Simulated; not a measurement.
**CH₃FOSn: a few dozen steps of dynamics**

What does CH₃FOSn do in its first 25 fs at constant energy, with the temperature set to 300 K?

The runs use an electronic-structure code, Gaussian basis; BLYP/def2-SVP with D4 dispersion.

## (1) The geometry

The geometry comes from an earlier relaxation with PBE0-D4 in a triple-zeta def2 set; it is a stationary point, not always the lowest conformer. Sn takes the def2 core potential; no spin-orbit term is included.

7 atoms, charge 0, spin multiplicity 1.

Atoms are counted from 1 here; the program's logs count them from 0.

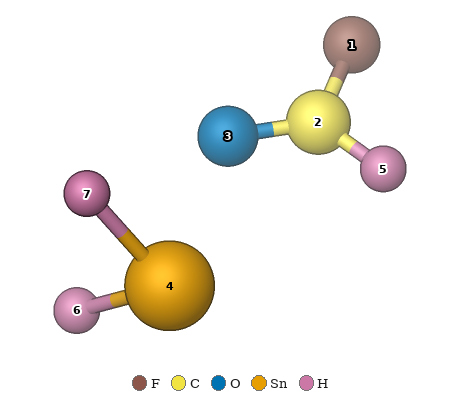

The geometry (fluorine brown, carbon yellow, oxygen blue, tin amber, hydrogen pink); atoms are numbered from 1 in the order of the file.

## (2) Dynamics

The input, in.yaml:

```yaml
crystal:
  periodic: [false, false, false]
  atoms:
    - {symbol: F, position_ang: [1.293416, -1.850442, 1.479209]}
    - {symbol: C, position_ang: [0.896554, -0.724579, 0.932411]}
    - {symbol: O, position_ang: [0.027789, -0.697223, 0.125462]}
    - {symbol: Sn, position_ang: [-0.680004, 1.490363, -0.880199]}
    - {symbol: H, position_ang: [1.460936, 0.131976, 1.316660]}
    - {symbol: H, position_ang: [-2.332419, 0.935816, -0.588313]}
    - {symbol: H, position_ang: [-0.605072, 0.645989, -2.430931]}
basis:
  gaussian: {orbitals: def2-SVP}
hamiltonian: {xc: {name: BLYP}, dispersion: d4}
md: {timestep: 0.5 fs, n_steps: 50, ensemble: nve, temperature: 300, initial_velocities: maxwell_boltzmann, seed: 77}
```

Run with:

```console
dft run in.yaml --threads 2 --pin off --events-out ev --progress --plain --max-ram 4352MiB
```

Output:

```text
Functional definition: BLYP
  name "BLYP"
  cite "Becke, Phys. Rev. A 38, 3098 (1988) doi:10.1103/PhysRevA.38.3098"
  cite "Lee, Yang & Parr, Phys. Rev. B 37, 785 (1988) doi:10.1103/PhysRevB.37.785"
  parameter beta = 0.0042
  parameter a = 0.04918
  parameter b = 0.132
  parameter c = 0.2533
  parameter d = 0.349
  exchange = b88_x(beta = beta)
  correlation = lyp_c(a = a, b = b, c = c, d = d)
914 factors; their error is unknown
mean field evaluation 1: about -11668.8893 eV, gradient 4.7e1 eV
mean field evaluation 2: about -11644.6528 eV, gradient 1.2e2 eV
mean field evaluation 4: about -11673.1644 eV, gradient 8.8e0 eV
mean field evaluation 8: about -11673.3040 eV, gradient 1.4e-1 eV
mean field evaluation 16: about -11673.2747 eV, gradient 1.2e-4 eV
mean field -11673.27466540 eV, -428.9849315238 hartree, gradient 1.9e-5 eV, S^2 0.000000; 0 other end points of the search recorded, 0 dependent functions left out
the calculation of the forces begins
reference -11673.27496395 eV, -428.9849424951 hartree; 24, 24 occupied and 59, 59 virtual orbitals, 914 factors
md step     0: t =     0.00 fs  T =   300.0 K  F+E_penalty+E_count = -11673.54683861 eV  E_kin = 0.193890 eV  conserved = -11673.35294861 eV  (28 SCF iters)
these checks for a lower state are left out or cut short: starts, cluster_reference, orbital_swaps, neighbouring_geometries, increment
914 factors; their error is unknown
mean field -11673.27486736 eV, -428.9849389455 hartree, gradient 1.3e-5 eV, S^2 0.000000; 0 other end points of the search recorded, 0 dependent functions left out
the calculation of the forces begins
reference -11673.27516587 eV, -428.9849499157 hartree; 24, 24 occupied and 59, 59 virtual orbitals, 914 factors
md step     1: t =     0.50 fs  T =   300.7 K  F+E_penalty+E_count = -11673.54726445 eV  E_kin = 0.194312 eV  conserved = -11673.35295222 eV  (31 SCF iters, 3 dispersion substeps)
these checks for a lower state are left out or cut short: starts, cluster_reference, orbital_swaps, neighbouring_geometries, increment
914 factors; their error is unknown
mean field evaluation 32: about -11673.2756 eV, gradient 1.3e-5 eV
mean field -11673.27559566 eV, -428.9849657100 hartree, gradient 1.3e-5 eV, S^2 0.000000; 0 other end points of the search recorded, 0 dependent functions left out
the calculation of the forces begins
reference -11673.27589418 eV, -428.9849766806 hartree; 24, 24 occupied and 59, 59 virtual orbitals, 914 factors
md step     2: t =     1.00 fs  T =   302.1 K  F+E_penalty+E_count = -11673.54821764 eV  E_kin = 0.195235 eV  conserved = -11673.35298312 eV  (31 SCF iters, 3 dispersion substeps)
[... from here on, the SCF cycles and remarks between the steps are left out ...]
md step     3: t =     1.50 fs  T =   303.5 K  F+E_penalty+E_count = -11673.54920937 eV  E_kin = 0.196173 eV  conserved = -11673.35303595 eV  (31 SCF iters, 3 dispersion substeps)
md step     4: t =     2.00 fs  T =   303.8 K  F+E_penalty+E_count = -11673.54941515 eV  E_kin = 0.196319 eV  conserved = -11673.35309599 eV  (30 SCF iters, 3 dispersion substeps)
md step     5: t =     2.50 fs  T =   301.3 K  F+E_penalty+E_count = -11673.54789563 eV  E_kin = 0.194749 eV  conserved = -11673.35314616 eV  (30 SCF iters, 3 dispersion substeps)
md step     6: t =     3.00 fs  T =   295.1 K  F+E_penalty+E_count = -11673.54386678 eV  E_kin = 0.190695 eV  conserved = -11673.35317180 eV  (30 SCF iters, 3 dispersion substeps)
md step     7: t =     3.50 fs  T =   284.3 K  F+E_penalty+E_count = -11673.53692541 eV  E_kin = 0.183759 eV  conserved = -11673.35316595 eV  (30 SCF iters, 3 dispersion substeps)
md step     8: t =     4.00 fs  T =   269.3 K  F+E_penalty+E_count = -11673.52715773 eV  E_kin = 0.174027 eV  conserved = -11673.35313058 eV  (31 SCF iters, 3 dispersion substeps)
md step     9: t =     4.50 fs  T =   250.7 K  F+E_penalty+E_count = -11673.51511487 eV  E_kin = 0.162041 eV  conserved = -11673.35307418 eV  (30 SCF iters, 3 dispersion substeps)
md step    10: t =     5.00 fs  T =   230.0 K  F+E_penalty+E_count = -11673.50168482 eV  E_kin = 0.148677 eV  conserved = -11673.35300772 eV  (30 SCF iters, 3 dispersion substeps)
md step    11: t =     5.50 fs  T =   208.8 K  F+E_penalty+E_count = -11673.48791401 eV  E_kin = 0.134971 eV  conserved = -11673.35294350 eV  (30 SCF iters, 3 dispersion substeps)
md step    12: t =     6.00 fs  T =   188.7 K  F+E_penalty+E_count = -11673.47482059 eV  E_kin = 0.121930 eV  conserved = -11673.35289050 eV  (29 SCF iters, 3 dispersion substeps)
md step    13: t =     6.50 fs  T =   170.8 K  F+E_penalty+E_count = -11673.46324473 eV  E_kin = 0.110390 eV  conserved = -11673.35285520 eV  (31 SCF iters, 3 dispersion substeps)
md step    14: t =     7.00 fs  T =   156.1 K  F+E_penalty+E_count = -11673.45374984 eV  E_kin = 0.100910 eV  conserved = -11673.35283949 eV  (30 SCF iters, 3 dispersion substeps)
md step    15: t =     7.50 fs  T =   145.1 K  F+E_penalty+E_count = -11673.44659074 eV  E_kin = 0.093749 eV  conserved = -11673.35284134 eV  (30 SCF iters, 3 dispersion substeps)
md step    16: t =     8.00 fs  T =   137.5 K  F+E_penalty+E_count = -11673.44174692 eV  E_kin = 0.088891 eV  conserved = -11673.35285566 eV  (31 SCF iters, 3 dispersion substeps)
md step    17: t =     8.50 fs  T =   133.3 K  F+E_penalty+E_count = -11673.43901056 eV  E_kin = 0.086137 eV  conserved = -11673.35287337 eV  (30 SCF iters, 3 dispersion substeps)
md step    18: t =     9.00 fs  T =   131.9 K  F+E_penalty+E_count = -11673.43811633 eV  E_kin = 0.085230 eV  conserved = -11673.35288665 eV  (28 SCF iters, 3 dispersion substeps)
md step    19: t =     9.50 fs  T =   133.0 K  F+E_penalty+E_count = -11673.43886837 eV  E_kin = 0.085979 eV  conserved = -11673.35288985 eV  (30 SCF iters, 3 dispersion substeps)
md step    20: t =    10.00 fs  T =   136.7 K  F+E_penalty+E_count = -11673.44122636 eV  E_kin = 0.088344 eV  conserved = -11673.35288266 eV  (30 SCF iters, 3 dispersion substeps)
md step    21: t =    10.50 fs  T =   143.0 K  F+E_penalty+E_count = -11673.44530519 eV  E_kin = 0.092433 eV  conserved = -11673.35287178 eV  (30 SCF iters, 3 dispersion substeps)
md step    22: t =    11.00 fs  T =   152.3 K  F+E_penalty+E_count = -11673.45126877 eV  E_kin = 0.098400 eV  conserved = -11673.35286922 eV  (30 SCF iters, 3 dispersion substeps)
md step    23: t =    11.50 fs  T =   164.4 K  F+E_penalty+E_count = -11673.45914494 eV  E_kin = 0.106257 eV  conserved = -11673.35288747 eV  (29 SCF iters, 3 dispersion substeps)
md step    24: t =    12.00 fs  T =   179.0 K  F+E_penalty+E_count = -11673.46863612 eV  E_kin = 0.115703 eV  conserved = -11673.35293321 eV  (30 SCF iters, 3 dispersion substeps)
md step    25: t =    12.50 fs  T =   195.0 K  F+E_penalty+E_count = -11673.47902150 eV  E_kin = 0.126019 eV  conserved = -11673.35300298 eV  (30 SCF iters, 3 dispersion substeps)
md step    26: t =    13.00 fs  T =   210.6 K  F+E_penalty+E_count = -11673.48921615 eV  E_kin = 0.136134 eV  conserved = -11673.35308245 eV  (30 SCF iters, 3 dispersion substeps)
md step    27: t =    13.50 fs  T =   224.1 K  F+E_penalty+E_count = -11673.49798836 eV  E_kin = 0.144836 eV  conserved = -11673.35315277 eV  (29 SCF iters, 3 dispersion substeps)
md step    28: t =    14.00 fs  T =   233.7 K  F+E_penalty+E_count = -11673.50425582 eV  E_kin = 0.151060 eV  conserved = -11673.35319601 eV  (30 SCF iters, 3 dispersion substeps)
md step    29: t =    14.50 fs  T =   238.5 K  F+E_penalty+E_count = -11673.50736009 eV  E_kin = 0.154158 eV  conserved = -11673.35320239 eV  (30 SCF iters, 3 dispersion substeps)
md step    30: t =    15.00 fs  T =   238.4 K  F+E_penalty+E_count = -11673.50722486 eV  E_kin = 0.154054 eV  conserved = -11673.35317126 eV  (30 SCF iters, 3 dispersion substeps)
md step    31: t =    15.50 fs  T =   234.0 K  F+E_penalty+E_count = -11673.50436491 eV  E_kin = 0.151254 eV  conserved = -11673.35311071 eV  (30 SCF iters, 3 dispersion substeps)
md step    32: t =    16.00 fs  T =   227.0 K  F+E_penalty+E_count = -11673.49975701 eV  E_kin = 0.146722 eV  conserved = -11673.35303461 eV  (30 SCF iters, 3 dispersion substeps)
md step    33: t =    16.50 fs  T =   219.2 K  F+E_penalty+E_count = -11673.49462042 eV  E_kin = 0.141661 eV  conserved = -11673.35295905 eV  (30 SCF iters, 3 dispersion substeps)
md step    34: t =    17.00 fs  T =   212.4 K  F+E_penalty+E_count = -11673.49016350 eV  E_kin = 0.137265 eV  conserved = -11673.35289858 eV  (30 SCF iters, 3 dispersion substeps)
md step    35: t =    17.50 fs  T =   208.1 K  F+E_penalty+E_count = -11673.48735078 eV  E_kin = 0.134487 eV  conserved = -11673.35286382 eV  (30 SCF iters, 3 dispersion substeps)
md step    36: t =    18.00 fs  T =   207.1 K  F+E_penalty+E_count = -11673.48673286 eV  E_kin = 0.133873 eV  conserved = -11673.35286023 eV  (29 SCF iters, 3 dispersion substeps)
md step    37: t =    18.50 fs  T =   209.6 K  F+E_penalty+E_count = -11673.48836624 eV  E_kin = 0.135480 eV  conserved = -11673.35288605 eV  (28 SCF iters, 3 dispersion substeps)
md step    38: t =    19.00 fs  T =   214.9 K  F+E_penalty+E_count = -11673.49184119 eV  E_kin = 0.138908 eV  conserved = -11673.35293316 eV  (30 SCF iters, 3 dispersion substeps)
md step    39: t =    19.50 fs  T =   221.9 K  F+E_penalty+E_count = -11673.49641166 eV  E_kin = 0.143423 eV  conserved = -11673.35298877 eV  (29 SCF iters, 3 dispersion substeps)
md step    40: t =    20.00 fs  T =   229.2 K  F+E_penalty+E_count = -11673.50120017 eV  E_kin = 0.148162 eV  conserved = -11673.35303806 eV  (29 SCF iters, 3 dispersion substeps)
md step    41: t =    20.50 fs  T =   235.7 K  F+E_penalty+E_count = -11673.50542860 eV  E_kin = 0.152360 eV  conserved = -11673.35306883 eV  (30 SCF iters, 3 dispersion substeps)
md step    42: t =    21.00 fs  T =   240.6 K  F+E_penalty+E_count = -11673.50860633 eV  E_kin = 0.155531 eV  conserved = -11673.35307568 eV  (30 SCF iters, 3 dispersion substeps)
md step    43: t =    21.50 fs  T =   243.8 K  F+E_penalty+E_count = -11673.51061098 eV  E_kin = 0.157548 eV  conserved = -11673.35306262 eV  (30 SCF iters, 3 dispersion substeps)
md step    44: t =    22.00 fs  T =   245.4 K  F+E_penalty+E_count = -11673.51162657 eV  E_kin = 0.158585 eV  conserved = -11673.35304140 eV  (30 SCF iters, 3 dispersion substeps)
md step    45: t =    22.50 fs  T =   245.9 K  F+E_penalty+E_count = -11673.51196118 eV  E_kin = 0.158935 eV  conserved = -11673.35302641 eV  (29 SCF iters, 3 dispersion substeps)
md step    46: t =    23.00 fs  T =   245.7 K  F+E_penalty+E_count = -11673.51182473 eV  E_kin = 0.158796 eV  conserved = -11673.35302831 eV  (30 SCF iters, 3 dispersion substeps)
md step    47: t =    23.50 fs  T =   244.7 K  F+E_penalty+E_count = -11673.51117066 eV  E_kin = 0.158123 eV  conserved = -11673.35304744 eV  (29 SCF iters, 3 dispersion substeps)
md step    48: t =    24.00 fs  T =   242.3 K  F+E_penalty+E_count = -11673.50968407 eV  E_kin = 0.156609 eV  conserved = -11673.35307495 eV  (30 SCF iters, 3 dispersion substeps)
md step    49: t =    24.50 fs  T =   238.0 K  F+E_penalty+E_count = -11673.50691686 eV  E_kin = 0.153820 eV  conserved = -11673.35309722 eV  (30 SCF iters, 3 dispersion substeps)
these checks for a lower state are left out or cut short: starts, cluster_reference, orbital_swaps, neighbouring_geometries, increment
914 factors; their error is unknown
mean field -11673.22711623 eV, -428.9831841239 hartree, gradient 1.4e-5 eV, S^2 0.000000; 0 other end points of the search recorded, 0 dependent functions left out
the calculation of the forces begins
reference -11673.22741445 eV, -428.9831950835 hartree; 24, 24 occupied and 59, 59 virtual orbitals, 914 factors
914 factors; their error is unknown
mean field evaluation 416: about -11673.2570 eV, gradient 1.6e-1 eV
mean field -11673.22711623 eV, -428.9831841239 hartree, gradient 1.4e-5 eV, S^2 0.000000; 1 other end points of the search recorded, 0 dependent functions left out
the calculation of the forces begins
reference -11673.22741445 eV, -428.9831950835 hartree; 24, 24 occupied and 59, 59 virtual orbitals, 914 factors
md step    50: t =    25.00 fs  T =   231.2 K  F+E_penalty+E_count = -11673.50250278 eV  E_kin = 0.149401 eV  conserved = -11673.35310146 eV  (27 SCF iters, 3 dispersion substeps)
Total energy: -11673.50280101 eV, -428.9933153527 hartree
Atom 0 at     1.299402    -1.791753     1.546609 Å, force     0.015520    -0.102031    -0.371200 eV/Å
Atom 1 at     0.895012    -0.732718     0.850715 Å, force    -1.543372     0.389759    -0.020614 eV/Å
Atom 2 at    -0.018684    -0.764648     0.038828 Å, force     1.244572    -0.452912     0.509742 eV/Å
Atom 3 at    -0.671926     1.488860    -0.870230 Å, force    -0.388518     0.120005     0.176506 eV/Å
Atom 4 at     1.343042     0.212843     1.221173 Å, force     0.462480     0.009535    -0.090112 eV/Å
Atom 5 at    -2.338631     0.834477    -0.456960 Å, force     0.220816     0.182978    -0.115835 eV/Å
Atom 6 at    -0.789120     0.904507    -2.562615 Å, force    -0.011498    -0.147333    -0.088487 eV/Å
Dipole moment:     0.562951    -0.072002     0.464691 e Å
```

It took 59 s on 2 threads of Arm Neoverse V1, shared host.

## (3) The trajectory

One row in 4; energies are counted from the first frame:

```csv
time (fs),T (K),potential (meV),conserved (meV),Sn4–H6 (Å)
0.0,300,0.0,0.00,1.767
2.0,304,-2.6,-0.15,1.799
4.0,269,19.7,-0.18,1.834
6.0,189,72.0,0.06,1.860
8.0,138,105.1,0.09,1.869
10.0,137,105.6,0.07,1.858
12.0,179,78.2,0.02,1.830
14.0,234,42.6,-0.25,1.793
16.0,227,47.1,-0.09,1.761
18.0,207,60.1,0.09,1.746
20.0,229,45.6,-0.09,1.755
22.0,245,35.2,-0.09,1.783
24.0,242,37.2,-0.13,1.820
```

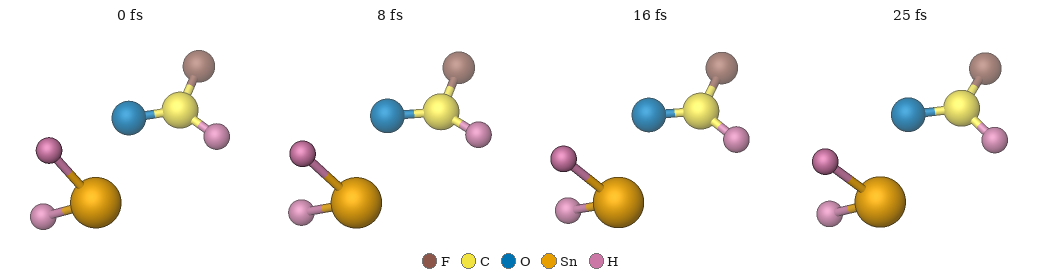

Four frames; sticks are those of the first frame.

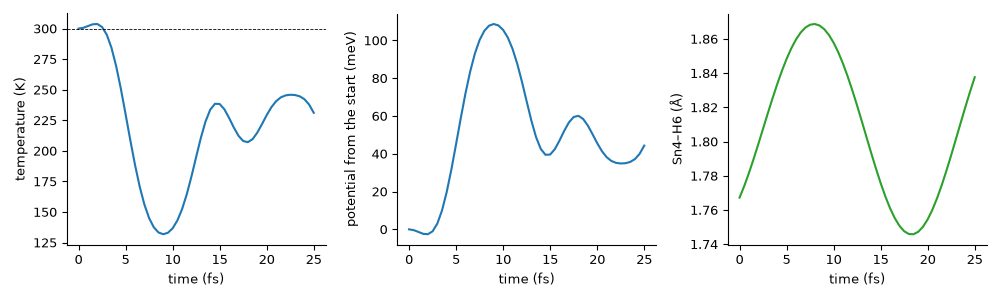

Temperature (the set value dashed), potential energy and the bond that swings most.

Positions (Å) and forces (eV/Å) at 25.0 fs:

```xyz
7

F     1.299   -1.792    1.547    0.016   -0.102   -0.371
C     0.895   -0.733    0.851   -1.543    0.390   -0.021
O    -0.019   -0.765    0.039    1.245   -0.453    0.510
Sn   -0.672    1.489   -0.870   -0.389    0.120    0.177
H     1.343    0.213    1.221    0.462    0.010   -0.090
H    -2.339    0.834   -0.457    0.221    0.183   -0.116
H    -0.789    0.905   -2.563   -0.011   -0.147   -0.088
```

## (4) What came out

| quantity | value |
| --- | --- |
| length | 50 steps of 0.5 fs |
| temperature, first and last frame | 300, 231 K |
| temperature, second half | mean 228 K, from 195 to 246 K |
| swing of the potential | 111 meV |
| largest change of the conserved energy | 0.25 meV |
| range of Sn4–H6 | 1.746 to 1.869 Å |

What this shows: The temperature starts at 300 K and ranges from 132 to 304 K; in so small a system it swings widely. The conserved energy moves by 0.25 meV, 0.2 % of the potential's swing, so the step is short enough for this stretch. Sn4–H6 swings most, by 0.12 Å; no bond breaks. A run of 25 fs gives no averages.
